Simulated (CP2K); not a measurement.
# HF (hydrogen fluoride) at HF/3-21G

Aim: the energy change on altering one bond length of HF (hydrogen fluoride) at HF/3-21G, from 2 runs. 

Program for the calculation: CP2K 2026.2.

9 further runs of the same task are left out: 8 that didn't finish, 1 set aside as unsound or not needed.

**The experiment to reproduce.**

From NIST CCCBDB, for the gas: dipole moment 1.82 D.

The results are compared with them further down.

## Step 1: The molecule

The species is HF (2 atoms), meant as a singlet with charge 0. As SMILES, `F`. The coordinates come from a PBE0-D4/def2-TZVP relaxation.

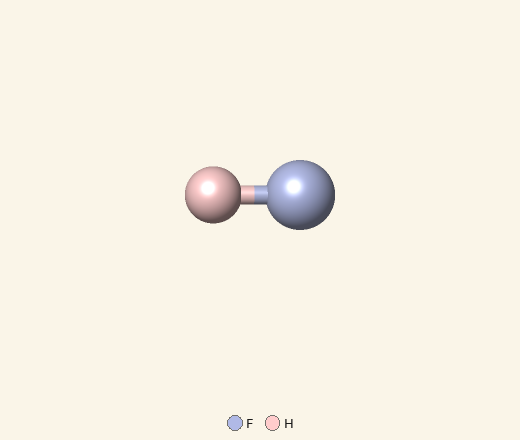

Viewed from a chosen angle; fluorine light blue, hydrogen pink.

## Step 2: A single-point energy at HF/3-21G

molecule.inp reads:

```
&GLOBAL
  PROJECT_NAME molecule
  RUN_TYPE ENERGY
  PRINT_LEVEL MEDIUM
&END

&FORCE_EVAL
  METHOD QS
  &DFT
    BASIS_SET_FILE_NAME ./3_21g.basis
    POTENTIAL_FILE_NAME POTENTIAL
    ! Quickstep
    &QS
      METHOD GAPW
      EPS_DEFAULT 1.0E-10
    &END
    &MGRID
      CUTOFF 280
      REL_CUTOFF 50
      NGRIDS 4
    &END
    &POISSON
      PERIODIC NONE
      POISSON_SOLVER MULTIPOLE
    &END
    &SCF
      SCF_GUESS ATOMIC
      EPS_SCF 1.0E-07
      MAX_SCF 80
      ADDED_MOS 5
      &DIAGONALIZATION
        ALGORITHM STANDARD
      &END
      &MIXING
        METHOD DIRECT_P_MIXING
        ALPHA 0.4
      &END
    &END
    ! functional
    &XC
      &XC_FUNCTIONAL NONE
      &END
      &HF
        FRACTION 1
        &SCREENING
          EPS_SCHWARZ 1.0E-10
        &END
        &MEMORY
          MAX_MEMORY 1050
        &END
      &END
    &END
    ! extra output
    &PRINT
      &MOMENTS
        PERIODIC F
        REFERENCE COM
        MAX_MOMENT 1
      &END
      &MO ON
        ENERGIES T
        OCCUPATION_NUMBERS T
        NDIGITS 6
        &EACH
          QS_SCF 0
        &END
        ADD_LAST NUMERIC
      &END
      &LOWDIN ON
      &END
      &HIRSHFELD OFF
      &END
    &END
  &END
  ! structure
  &SUBSYS
    &CELL
      ABC 7.8 7.3 7.4
      PERIODIC NONE
    &END
    &COORD
      F     -0.390000     0.144600    -0.196400
      H      0.390000    -0.144600     0.196400
    &END
    &TOPOLOGY
      &CENTER_COORDINATES
      &END
    &END
    &KIND F
      BASIS_SET 3-21G
      POTENTIAL ALL
      LEBEDEV_GRID 194
      RADIAL_GRID 100
    &END
    &KIND H
      BASIS_SET 3-21G
      POTENTIAL ALL
      LEBEDEV_GRID 194
      RADIAL_GRID 100
    &END
  &END
&END
```

Command:

```console
$ OMP_NUM_THREADS=1 cp2k.psmp -i molecule.inp -o molecule.out
```

What it wrote:

```text
CP2K| version string:                                       CP2K version 2026.2
[...]
 GLOBAL| Method name                                                        CP2K
[...]
 GLOBAL| Run type                                                         ENERGY
[...]
 DFT| Spin restricted Kohn-Sham (RKS) calculation                            RKS
 DFT| Multiplicity                                                             1
[...]
 DFT| Charge                                                                   0
[...]
 QS| Method:                                                                GAPW
[...]
 QS| Density cutoff [a.u.]:                                                140.0
[...]
 QS| Relative density cutoff [a.u.]:                                        25.0
[...]
                             - Atoms:                                          2
[...]
                             - Spherical basis functions:                     11
[...]
 Number of electrons:                                                         10
[...]
     1 P_Mix/Diag. 0.40E+00    0.1     0.54598782       -99.3450768834 -9.93E+01
[...]
    14 DIIS/Diag.  0.40E-07    0.1     7.9756E-09       -99.4596629602 -8.53E-14
  *** SCF run converged in    14 steps ***
[...]
  Overlap energy of the core charge distribution:               0.00000002274702
  Self energy of the core charge distribution:               -105.97386364366757
  Core Hamiltonian energy:                                     -3.65816383138194
  Hartree energy:                                              24.15420926007161
  Exchange-correlation energy:                                  0.00000000000000
  Hartree-Fock Exchange energy:                               -10.46624183348591
[...]
                     Mulliken Population Analysis
 #  Atom  Element  Kind  Atomic population                           Net charge
       1     F        1          9.453310                             -0.453310
       2     H        2          0.546690                              0.453310
 # Total charge                             10.000000                  0.000000
[...]
  Dipole moment [Debye]
    X=  0.1829721E+01 Y= -0.6785160E+00 Z=  0.9215477E+00  Total=      2.1581274
 ENERGY| Total FORCE_EVAL ( QS ) energy [hartree]            -99.459662960172281
[...]
```

Run time: 1.4 s. Hardware: 1 thread of Arm Neoverse V2, shared host; peak memory 0.29 GiB.

## Step 3: The distorted shape, same level

qs.inp reads:

```
&GLOBAL
   PROJECT_NAME qs
   RUN_TYPE ENERGY
   PRINT_LEVEL MEDIUM
&END

&FORCE_EVAL
   METHOD QUICKSTEP
   &DFT
      BASIS_SET_FILE_NAME ./3_21g.basis
      POTENTIAL_FILE_NAME POTENTIAL
      CHARGE 0
      MULTIPLICITY 1
      &QS
         METHOD GAPW
         EPS_DEFAULT 1.0E-10
      &END
      &MGRID
         CUTOFF 280
         REL_CUTOFF 50
         NGRIDS 4
      &END
      &POISSON
         PERIODIC NONE
         POISSON_SOLVER MULTIPOLE
      &END
      &SCF
         SCF_GUESS ATOMIC
         EPS_SCF 1.0E-07
         MAX_SCF 100
         ADDED_MOS 10
         &DIAGONALIZATION
            ALGORITHM STANDARD
         &END
         &MIXING
            METHOD DIRECT_P_MIXING
            ALPHA 0.4
         &END
      &END
      &XC
         &XC_FUNCTIONAL NONE
         &END
         &HF
            FRACTION 1
            &SCREENING
               EPS_SCHWARZ 1.0E-10
               SCREEN_ON_INITIAL_P F
            &END
            &INTERACTION_POTENTIAL
               POTENTIAL_TYPE COULOMB
            &END
            &MEMORY
               MAX_MEMORY 1050
            &END
         &END
      &END
      &PRINT
         &MOMENTS
            PERIODIC F
            REFERENCE COM
            MAX_MOMENT 1
         &END
         &MO ON
            ENERGIES T
            OCCUPATION_NUMBERS T
            NDIGITS 6
            &EACH
               QS_SCF 0
            &END
            ADD_LAST NUMERIC
         &END
         &LOWDIN ON
         &END
         &HIRSHFELD OFF
         &END
      &END
   &END
   &SUBSYS
      &CELL
         ABC [angstrom] 7.9 7.3 7.5
         PERIODIC NONE
      &END
      &COORD
         F     -0.507038     0.187994    -0.255339
         H      0.390000    -0.144600     0.196400
      &END
      &TOPOLOGY
         &CENTER_COORDINATES
         &END
      &END
      &KIND F
         BASIS_SET 3-21G
         POTENTIAL ALL
         LEBEDEV_GRID 194
         RADIAL_GRID 100
      &END
      &KIND H
         BASIS_SET 3-21G
         POTENTIAL ALL
         LEBEDEV_GRID 194
         RADIAL_GRID 100
      &END
   &END
&END
```

Command:

```console
$ OMP_NUM_THREADS=1 cp2k.psmp -i qs.inp -o qs.out
```

What it wrote:

```text
CP2K| version string:                                       CP2K version 2026.2
[...]
 GLOBAL| Method name                                                        CP2K
[...]
 GLOBAL| Run type                                                         ENERGY
[...]
 *** WARNING in qs_environment.F:2210 :: More added MOs requested than     ***
 *** available. The full set of unoccupied MOs will be used. Use           ***
 *** 'ADDED_MOS -1' to always use all available MOs and to get rid of this ***
[...]
 DFT| Spin restricted Kohn-Sham (RKS) calculation                            RKS
 DFT| Multiplicity                                                             1
[...]
 DFT| Charge                                                                   0
[...]
 QS| Method:                                                                GAPW
[...]
 QS| Density cutoff [a.u.]:                                                140.0
[...]
 QS| Relative density cutoff [a.u.]:                                        25.0
[...]
                             - Atoms:                                          2
[...]
                             - Spherical basis functions:                     11
[...]
 Number of electrons:                                                         10
[...]
     1 P_Mix/Diag. 0.40E+00    0.1     0.52658612       -99.2083744811 -9.92E+01
[...]
    13 DIIS/Diag.  0.76E-07    0.1     6.1978E-09       -99.4480506839 -5.68E-14
  *** SCF run converged in    13 steps ***
[...]
  Overlap energy of the core charge distribution:               0.00000000006691
  Self energy of the core charge distribution:               -105.97386364366757
  Core Hamiltonian energy:                                     -3.87338671309821
  Hartree energy:                                              24.32624883971089
  Exchange-correlation energy:                                  0.00000000000000
  Hartree-Fock Exchange energy:                               -10.39507557645646
[...]
                     Mulliken Population Analysis
 #  Atom  Element  Kind  Atomic population                           Net charge
       1     F        1          9.420119                             -0.420119
       2     H        2          0.579881                              0.420119
 # Total charge                             10.000000                  0.000000
[...]
  Dipole moment [Debye]
    X=  0.1913479E+01 Y= -0.7095613E+00 Z=  0.9636924E+00  Total=      2.2568969
 ENERGY| Total FORCE_EVAL ( QS ) energy [hartree]            -99.448050683856565
[...]
```

It took 1.3 s on 1 thread of Arm Neoverse V2, shared host; peak memory 0.29 GiB.

## Step 4: Results

Level: HF/3-21G.

| quantity | value |
| --- | --- |
| first shape: total energy | -99.45966 Eh |
| first shape: dipole moment | 2.16 D |
| first shape: HOMO energy | -16.29 eV |
| first shape: LUMO energy | 7.30 eV |
| first shape: HOMO–LUMO gap | 23.59 eV |
| distorted shape: total energy | -99.44805 Eh |
| distorted shape: dipole moment | 2.26 D |
| distorted shape: HOMO energy | -16.07 eV |
| distorted shape: LUMO energy | 5.87 eV |
| distorted shape: HOMO–LUMO gap | 21.94 eV |
| energy change with the F1–H2 bond stretched from 0.920 to 1.058 Å | 0.316 eV |

With the F1–H2 bond stretched from 0.920 to 1.058 Å the energy rises by 0.32 eV (7.3 kcal/mol). The first shape isn't relaxed at this level, so the change isn't measured from a minimum. The measured dipole moment is 1.82 D (NIST CCCBDB); the computed value is 0.34 D (19 %) too high.
